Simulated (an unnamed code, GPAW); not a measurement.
# Cost against accuracy in the optics of VSeS (model structure), part 2 of 2

How far do the settings move the optical read-outs of VSeS (model structure)? The structure is a model built here, which may or may not match a known phase. The cell is first relaxed with the unnamed code.

GPAW 26.7.0; DFT, revPBE, plane-wave PAW (GPAW data sets), scalar-relativistic, RPA, optical limit.

So far. Step 3 (Ground state): There are states at the Fermi level within the smearing, so the occupations stay smeared and the carriers get a Drude term.

### 8. One more variant

In this try the input is made faulty on purpose, to show what that does.

Input file df.py:

```python
from gpaw.response.df import DielectricFunction

df = DielectricFunction('full.gpw', frequencies={'type': 'nonlinear', 'domega0': 0.03, 'omega2': 8},
                        ecut=50,
                        eta=0.05,
                        nbands=47,
                        rate=0.03,
                        txt='df.txt')
for direction in ['z']:
    df.get_dielectric_function(xc='RPA', direction=direction, filename=f'df_{direction}.csv')
```

On the command line:

```bash
$ OMP_NUM_THREADS=1 python df.py
```

Numbers of over 12 decimals in the logs are rounded to 6 here.

The log of the run:

```text
Using integrator: PointIntegrator
NonLinearFrequencyDescriptor(from 0.000 to 88.070 eV, 529 points)
Nonperiodic BCs:  [False False  True]
Using integrator: PointIntegrator
NonLinearFrequencyDescriptor(from 0.000 to 88.070 eV, 529 points)
Nonperiodic BCs:  [False False  True]
Using integrator: PointIntegrator

Calculating chi0 body with:
    Ground state adapter containing:
    Number of spins: 2
    Number of kpoints: 900
    Number of irreducible kpoints: 91
    Number of completely occupied states: 10
    Number of partially occupied states: 15

    Linear response parametrization:
    q_c: [0.0, 0.0, 0.0]
    Number of frequency points: 529
    Planewave cutoff: 50.0
    Number of bands: 47
    Number of planewaves: 123
    Broadening (eta): 0.05

Integrating chi0 body.

Symmetries of q_c:
    Direct symmetries (Uq -> q): 6
    Indirect symmetries (TUq -> q): 6
In total 12 allowed symmetries.

91 groups of equivalent kpoints. 89.888889% reduction.

Integral kind: spectral function

Calculating chi0 optical extensions with:
    Ground state adapter containing:
    Number of spins: 2
    Number of kpoints: 900
    Number of irreducible kpoints: 91
    Number of completely occupied states: 10
    Number of partially occupied states: 15

    Linear response parametrization:
    Number of frequency points: 529
    Planewave cutoff: 50.0
    Number of bands: 47
    Number of planewaves: 123
    Broadening (eta): 0.05
Integrating chi0 head and wings.

Symmetries of q_c:
    Direct symmetries (Uq -> q): 6
    Indirect symmetries (TUq -> q): 6
In total 12 allowed symmetries.

91 groups of equivalent kpoints. 89.888889% reduction.

Integral kind: spectral function wings

Calculating drude chi0 with:
    Number of frequency points:529
    Plasma frequency decay rate: 0.03 eV

    Ground state adapter containing:
    Number of spins: 2
    Number of kpoints: 900
    Number of irreducible kpoints: 91
    Number of completely occupied states: 10
    Number of partially occupied states: 15

Symmetries of q_c:
    Direct symmetries (Uq -> q): 6
    Indirect symmetries (TUq -> q): 6
In total 12 allowed symmetries.

91 groups of equivalent kpoints. 89.888889% reduction.

Integral kind: intraband
Plasma frequency:
[[1.6 +0.j 0.  -0.j 0.  +0.j]
 [0.  -0.j 1.6 +0.j 0.  -0.j]
 [0.  +0.j 0.  -0.j 0.01-0.j]]
```

The run finished. A setting was moved off its sound value on purpose, so it serves as a test and not as the result.

The fault put into the input: no Coulomb truncation for a sheet.

The base run's input doesn't have this fault.

### 9. Broadening, 0.5 eV

The broadening is typed; it stands in for lifetimes and for the finite mesh, and it sets peak heights.

Input file df.py:

```python
from gpaw.response.df import DielectricFunction

df = DielectricFunction('full.gpw', frequencies={'type': 'nonlinear', 'domega0': 0.03, 'omega2': 8},
                        ecut=50,
                        eta=0.5,
                        nbands=47,
                        truncation='2D',
                        rate=0.03,
                        txt='df.txt')
for direction in ['x']:
    df.get_polarizability(xc='RPA', direction=direction, filename=f'df_{direction}.csv')
```

On the command line:

```bash
$ OMP_NUM_THREADS=1 python df.py
```

The log of the run:

```text
Using integrator: PointIntegrator
NonLinearFrequencyDescriptor(from 0.000 to 88.070 eV, 529 points)
Nonperiodic BCs:  [False False  True]
Using integrator: PointIntegrator
NonLinearFrequencyDescriptor(from 0.000 to 88.070 eV, 529 points)
Nonperiodic BCs:  [False False  True]
Using integrator: PointIntegrator

Calculating chi0 body with:
    Ground state adapter containing:
    Number of spins: 2
    Number of kpoints: 900
    Number of irreducible kpoints: 91
    Number of completely occupied states: 10
    Number of partially occupied states: 15

[...]
Integral kind: spectral function wings

Calculating drude chi0 with:
    Number of frequency points:529
    Plasma frequency decay rate: 0.03 eV

    Ground state adapter containing:
    Number of spins: 2
    Number of kpoints: 900
    Number of irreducible kpoints: 91
    Number of completely occupied states: 10
    Number of partially occupied states: 15

Symmetries of q_c:
    Direct symmetries (Uq -> q): 6
    Indirect symmetries (TUq -> q): 6
In total 12 allowed symmetries.

91 groups of equivalent kpoints. 89.888889% reduction.

Integral kind: intraband
Plasma frequency:
[[1.6 +0.j 0.  -0.j 0.  +0.j]
 [0.  -0.j 1.6 +0.j 0.  -0.j]
 [0.  +0.j 0.  -0.j 0.01-0.j]]
```

Read-outs, printed or worked out from the files:

```
strongest absorbance peak : 10.38 eV
peak absorbance           : 9.823 %
```

The absorbance of the free sheet has structure finer than the step of the table below, so its rows give means over 1 eV, whole bins alone (the curve runs from 0.305 to 17.5 eV). Peaks (eV: height): base run 1.2: 11.4, 2.7: 7.41, 3.8: 12.8, 9.3: 11.1, 10.4: 12.4, 13.0: 7.52; broadening, 0.5 eV 4.2: 9.66, 10.4: 9.82.

The runs together. Absorbance of the free sheet against photon energy; means over each step:

```
photon energy (eV)  base run (%)  broadening, 0.5 eV (%)
                 1          7.74                    4.62
                 2          5.47                    5.84
                 3          7.16                    7.16
                 4          11.3                    9.37
                 5          9.85                    8.87
                 6          5.28                    6.37
                 7          4.13                    5.45
                 8          6.36                    6.66
                 9          9.60                    8.66
                10          10.6                    9.65
                11          9.58                    8.97
                12          6.62                    7.26
                13          6.98                    6.82
                14          6.18                    6.24
                15          5.16                    5.49
                16          4.70                    5.02
```

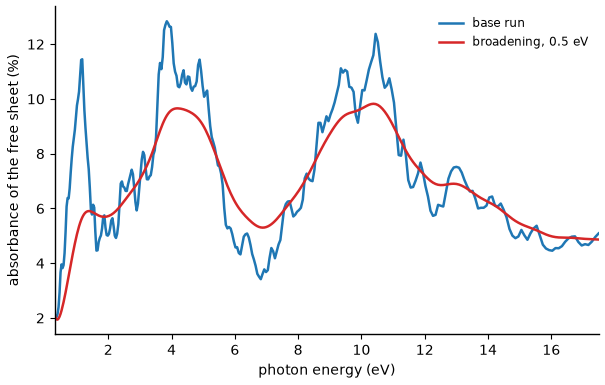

Absorbance of the free sheet against photon energy.

### 10. Outcome

**Reading.** The carriers' damping of 0.03 eV is typed, not computed; it shapes the response at the lowest energies. The magnetic state comes from one start and need not be the lowest. The curves end at 17 eV, about where the summed bands run out. GPAW gives the polarisability directly, with the Coulomb interaction cut off across the sheet. In this version of GPAW the matrix elements of the optical limit are incomplete, which can lower ε − 1 by up to a tenth where first-row anions or d states rule, and shift it by more in d metals. GPAW's carrier term has the form −ωp²/(ω + i·rate)², which damps like twice the rate and fails at low energy, so the curves leave the lowest energies out. In the base run the sum runs over mesh points 0.07 Å⁻¹ apart with no interpolation, so peaks are partly noise of the mesh, and the Drude plasma energy, a sum over the Fermi surface, isn't converged.

[Machine, clock and banner lines and Python warnings are left out of the logs.]

[Logs are printed without paths, hosts, clocks, repeated set-up lines and the standing remarks that a program may print on its own settings, such as how far it seeks lower states.]

[Hosts, paths, dates, database ids (printed as entryN), source tags and the programs' standing remarks are cut or masked in the printed files.]
